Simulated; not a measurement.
## Geometry relaxation of SiH$_{2}$BrCl

The run: geometry relaxation of SiH$_{2}$BrCl. Method and program: RKS PBE0-D4/def2-TZVP.

Figures and captions count atoms from 1; the log counts them from 0 in places.

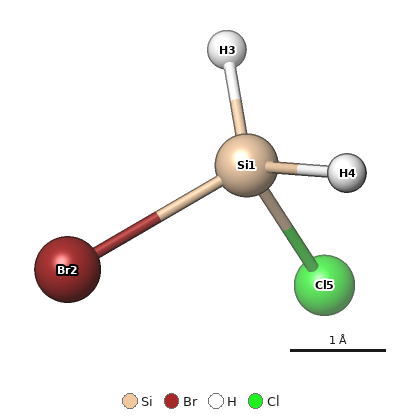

Fig. 1: The input geometry (ball-and-stick view, seen at a tilt; atoms are numbered from 1 in the order of the input).

**Input**
```yaml
crystal:
  periodic: [false, false, false]
  atoms:
    - {symbol: Si, position_ang: [-0.316556, 0.690930, -0.716861]}
    - {symbol: Br, position_ang: [1.865315, 0.502843, -1.198338]}
    - {symbol: H, position_ang: [-1.129482, -0.471632, -1.114859]}
    - {symbol: H, position_ang: [-0.604848, 1.454554, 0.509721]}
    - {symbol: Cl, position_ang: [-0.939587, 2.080091, -2.162797]}
basis:
  gaussian: {orbitals: def2-TZVP}
hamiltonian: {xc: pbe0, dispersion: d4}
relax: {f_tol: 0.005, max_steps: 200}
```

Hardware: 8 threads of Intel Xeon, 31 GiB of memory available, shared host.

Launched with:
```bash
dft run in.yaml --threads 8 --pin off --events-out ev --progress --plain --max-ram 19148MiB
```

**Log**
```
Functional definition: PBE0
  name "PBE0"
  cite "Adamo & Barone, J. Chem. Phys. 110, 6158 (1999) doi:10.1063/1.478522"
  cite "Perdew, Burke & Ernzerhof, Phys. Rev. Lett. 77, 3865 (1996) doi:10.1103/PhysRevLett.77.3865"
  parent pbe
  parameter a = 0.25
  parameter kappa = 0.804
  parameter beta = 0.06672455060314922
  exchange = (1 - a)*pbe_x(kappa = kappa, mu = beta*pi^2/3) + a*exact_x
  correlation = pbe_c(beta = beta)
1037 factors; their error is unknown
mean field evaluation 1: about -90465.7007 eV, gradient 1.3e1 eV
mean field evaluation 2: about -90465.8700 eV, gradient 1.0e1 eV
mean field evaluation 4: about -90466.0854 eV, gradient 5.7e-1 eV
mean field evaluation 8: about -90466.5908 eV, gradient 4.1e-1 eV
mean field evaluation 16: about -90466.5909 eV, gradient 1.1e-5 eV
mean field -90466.59088874 eV, -3324.5858947037 hartree, gradient 1.1e-5 eV, S^2 0.000000; 0 other end points of the search recorded, 0 dependent functions left out
the calculation of the forces begins
reference -90466.59091619 eV, -3324.5858957124 hartree; 34, 34 occupied and 100, 100 virtual orbitals, 1037 factors
relax step   1: F+E_penalty+E_count = -90466.70248675 eV  Δ(F+E_penalty+E_count) = +0.000e0 eV  max|allowed force component| = 1.719e0 eV/Å  Δτ_max = 0.0000 Å  (26 SCF iters, accepted)
these checks for a lower state are left out or cut short: starts, cluster_reference, orbital_swaps, neighbouring_geometries, increment
1037 factors; their error is unknown
mean field -90466.80426380 eV, -3324.5937360924 hartree, gradient 2.4e-5 eV, S^2 0.000000; 0 other end points of the search recorded, 0 dependent functions left out
the calculation of the forces begins
reference -90466.80429126 eV, -3324.5937371014 hartree; 34, 34 occupied and 100, 100 virtual orbitals, 1037 factors
relax step   2: F+E_penalty+E_count = -90466.91416111 eV  Δ(F+E_penalty+E_count) = -2.117e-1 eV  max|allowed force component| = 6.329e-1 eV/Å  Δτ_max = 0.1956 Å  (33 SCF iters, accepted)
these checks for a lower state are left out or cut short: starts, cluster_reference, orbital_swaps, neighbouring_geometries, increment
1037 factors; their error is unknown
mean field evaluation 32: about -90466.8518 eV, gradient 2.4e-5 eV
mean field -90466.85181450 eV, -3324.5954835484 hartree, gradient 2.4e-5 eV, S^2 0.000000; 0 other end points of the search recorded, 0 dependent functions left out
the calculation of the forces begins
reference -90466.85184177 eV, -3324.5954845503 hartree; 34, 34 occupied and 100, 100 virtual orbitals, 1037 factors
relax step   3: F+E_penalty+E_count = -90466.96258036 eV  Δ(F+E_penalty+E_count) = -4.842e-2 eV  max|allowed force component| = 4.093e-1 eV/Å  Δτ_max = 0.0827 Å  (29 SCF iters, accepted)
these checks for a lower state are left out or cut short: starts, cluster_reference, orbital_swaps, neighbouring_geometries, increment
1037 factors; their error is unknown
mean field -90466.85881324 eV, -3324.5957407471 hartree, gradient 2.3e-5 eV, S^2 0.000000; 0 other end points of the search recorded, 0 dependent functions left out
the calculation of the forces begins
reference -90466.85884053 eV, -3324.5957417501 hartree; 34, 34 occupied and 100, 100 virtual orbitals, 1037 factors
relax step   4: F+E_penalty+E_count = -90466.96947823 eV  Δ(F+E_penalty+E_count) = -6.898e-3 eV  max|allowed force component| = 4.370e-2 eV/Å  Δτ_max = 0.0163 Å  (29 SCF iters, accepted)
these checks for a lower state are left out or cut short: starts, cluster_reference, orbital_swaps, neighbouring_geometries, increment
1037 factors; their error is unknown
mean field -90466.85892725 eV, -3324.5957449370 hartree, gradient 2.3e-5 eV, S^2 0.000000; 0 other end points of the search recorded, 0 dependent functions left out
the calculation of the forces begins
reference -90466.85895454 eV, -3324.5957459398 hartree; 34, 34 occupied and 100, 100 virtual orbitals, 1037 factors
relax step   5: F+E_penalty+E_count = -90466.96957219 eV  Δ(F+E_penalty+E_count) = -9.397e-5 eV  max|allowed force component| = 3.924e-3 eV/Å  Δτ_max = 0.0028 Å  (29 SCF iters, accepted)
1037 factors; their error is unknown
mean field evaluation 64: about -90466.8589 eV, gradient 5.6e-3 eV
```

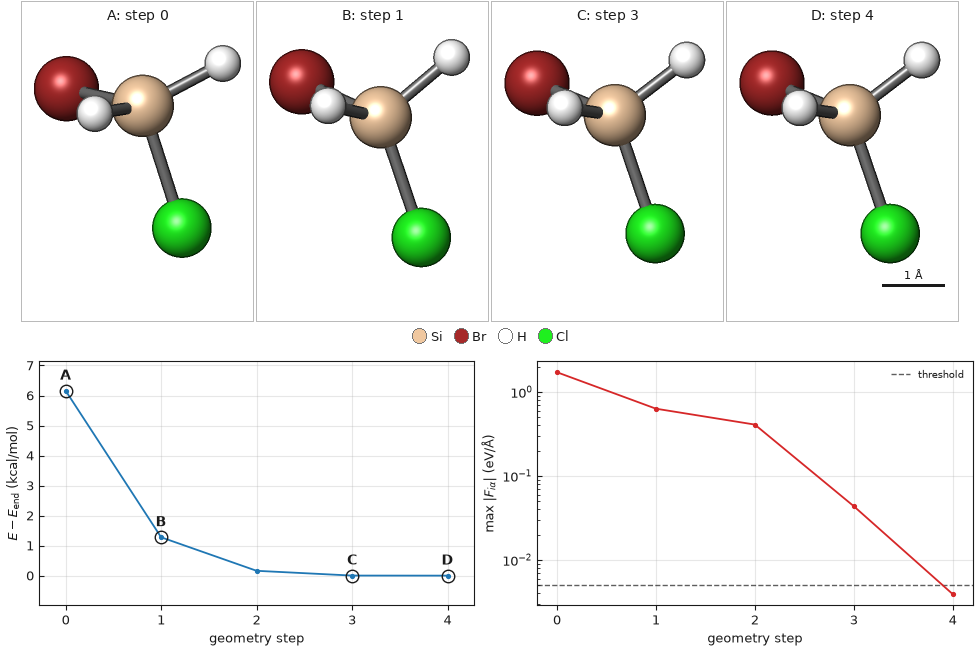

Fig. 2: Frames of the relaxation (ball-and-stick view, seen at a tilt) above the curves, on which the letters mark them (the first geometry is step 0 here and step 1 in the log).

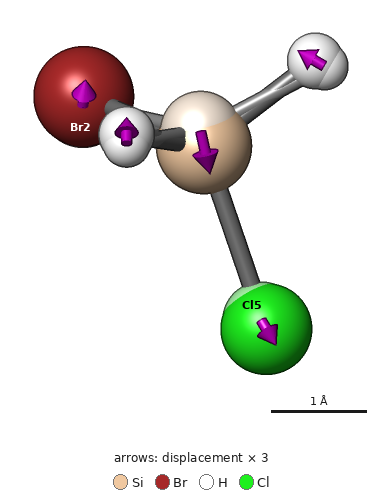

Fig. 3: Start (faint) and end (solid) with the displacements as pink arrows, magnified 3 times (ball-and-stick view, seen at a tilt). The two geometries are laid on each other by the best rigid fit. The energy falls by 6.16 kcal/mol in 4 geometry steps. The largest force component goes from 1.7 to 0.0039 eV/Å. The largest move after the best rigid fit is that of Si1, 0.16 Å. By element the largest moves are Si 0.16 Å, Br 0.12 Å, H 0.11 Å, Cl 0.11 Å. Among the contacts that change: Si1–Cl5 2.100 → 2.041 Å, Si1–Br2 2.242 → 2.206 Å. Among the angles that change: H3–Si1–H4 121.7° → 112.6°, Br2–Si1–Cl5 101.3° → 110.4°, H3–Si1–Cl5 99.9° → 108.5°. (Atoms are counted from 1 in the order of the input.)

```
mean field -90466.85892725 eV, -3324.5957449370 hartree, gradient 2.3e-5 eV, S^2 0.000000; 1 other end points of the search recorded, 0 dependent functions left out
the calculation of the forces begins
reference -90466.85895454 eV, -3324.5957459398 hartree; 34, 34 occupied and 100, 100 virtual orbitals, 1037 factors
Total energy: -90466.96959948 eV, -3324.5998120664 hartree
Atom 0 at    -0.336531     0.796928    -0.836089 Å, force    -0.002104    -0.002097     0.003169 eV/Å
Atom 1 at     1.823432     0.438838    -1.108967 Å, force    -0.003924    -0.000676     0.002070 eV/Å
Atom 2 at    -1.049599    -0.479496    -1.037252 Å, force     0.003490     0.000922    -0.003108 eV/Å
Atom 3 at    -0.549226     1.357842     0.512365 Å, force     0.003721     0.001759    -0.002403 eV/Å
Atom 4 at    -1.013235     2.142673    -2.213192 Å, force    -0.001182     0.000092     0.000272 eV/Å
Dipole moment:    -0.134017    -0.099699     0.161485 e Å
```

**Trajectory as extended XYZ (Å, eV, eV/Å), 5 frames, from step=1 to step=5**
```
5
Properties=species:S:1:pos:R:3:forces:R:3 step=1 energy=-90466.70249
Si   -0.3166    0.6909   -0.7169    0.1282   1.4144  -1.7189
Br    1.8653    0.5028   -1.1983   -0.5234  -0.2876   0.5099
H    -1.1295   -0.4716   -1.1149    0.2235  -0.3350   0.5110
H    -0.6048    1.4546    0.5097    0.1755  -0.5104   0.3630
Cl   -0.9396    2.0801   -2.1628   -0.0038  -0.2814   0.3350
5
Properties=species:S:1:pos:R:3:forces:R:3 step=2 energy=-90466.91416
Si   -0.3557    0.8206   -0.8580    0.0268  -0.2438   0.2801
Br    1.8267    0.4250   -1.0936   -0.3113   0.1323  -0.0563
H    -1.0363   -0.5177   -1.0195    0.1329   0.6164  -0.0816
H    -0.5300    1.3416    0.5486   -0.0453  -0.0375  -0.6329
Cl   -1.0299    2.1873   -2.2608    0.1969  -0.4675   0.4907
5
Properties=species:S:1:pos:R:3:forces:R:3 step=3 energy=-90466.96258
Si   -0.3382    0.8031   -0.8429    0.1172  -0.3771   0.4093
Br    1.8282    0.4372   -1.1086   -0.0847   0.0184   0.0056
H    -1.0529   -0.4815   -1.0440    0.0777   0.1158   0.0294
H    -0.5499    1.3655    0.5138    0.0283  -0.0654  -0.1233
Cl   -1.0124    2.1325   -2.2014   -0.1386   0.3084  -0.3209
5
Properties=species:S:1:pos:R:3:forces:R:3 step=4 energy=-90466.96948
Si   -0.3383    0.7971   -0.8357    0.0437  -0.0144   0.0030
Br    1.8239    0.4403   -1.1109   -0.0344   0.0005   0.0106
H    -1.0503   -0.4801   -1.0359    0.0015   0.0020  -0.0061
H    -0.5500    1.3569    0.5133    0.0024   0.0051  -0.0035
Cl   -1.0105    2.1426   -2.2140   -0.0132   0.0069  -0.0039
5
Properties=species:S:1:pos:R:3:forces:R:3 step=5 energy=-90466.96957
Si   -0.3365    0.7969   -0.8361   -0.0021  -0.0021   0.0032
Br    1.8234    0.4388   -1.1090   -0.0039  -0.0007   0.0021
H    -1.0496   -0.4795   -1.0373    0.0035   0.0009  -0.0031
H    -0.5492    1.3578    0.5124    0.0037   0.0018  -0.0024
Cl   -1.0132    2.1427   -2.2132   -0.0012   0.0001   0.0003
```

**Key numbers**

```tsv
quantity	value
outcome	converged
total energy	−90466.9696 eV
mean-field energy	−90466.8590 eV
dispersion energy	−0.1106 eV
SCF solution under orbital rotations	stable
largest force (length of the vector) at the end	0.005 eV/Å
dipole moment	1.12 D
wall time	2.9 s (CPU time 18 s)
peak memory	0.54 GiB
```
